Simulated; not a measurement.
The neutral manganese atom; electrons: [Ar] 3d5 4s2 (3d3/2: 4, 3d5/2: 1). Theory: Dirac Kohn-Sham, BLYP, spin-unpolarised, spherical densities, finite nucleus (computed with the in-house radial solver).

```
Z 25
configuration [Ar] 3d5 4s2
relativity Dirac
functional b88,lyp
spin unpolarised
j_filling energy
nucleus finite rms 3.7057 fm
c 137.035999084
```

Wanted: the radial probability densities P² (large components) of 3p1/2 and 3d5/2.

3p1/2: outer maximum at 0.746 bohr, ⟨r⟩ = 0.898 bohr, 1 node, eigenvalue −55.2 eV; 3d5/2: outer maximum at 0.761 bohr, ⟨r⟩ = 1.23 bohr, 0 nodes, eigenvalue −6.58 eV.

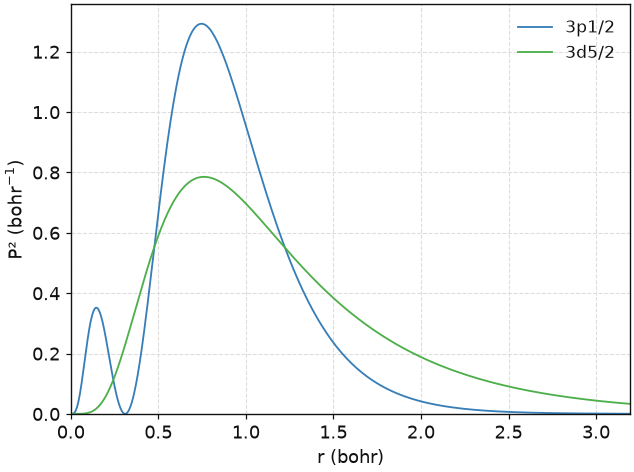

Time and hardware: the run behind this needed 0.09 s (wall time) on one thread (processor not recorded).
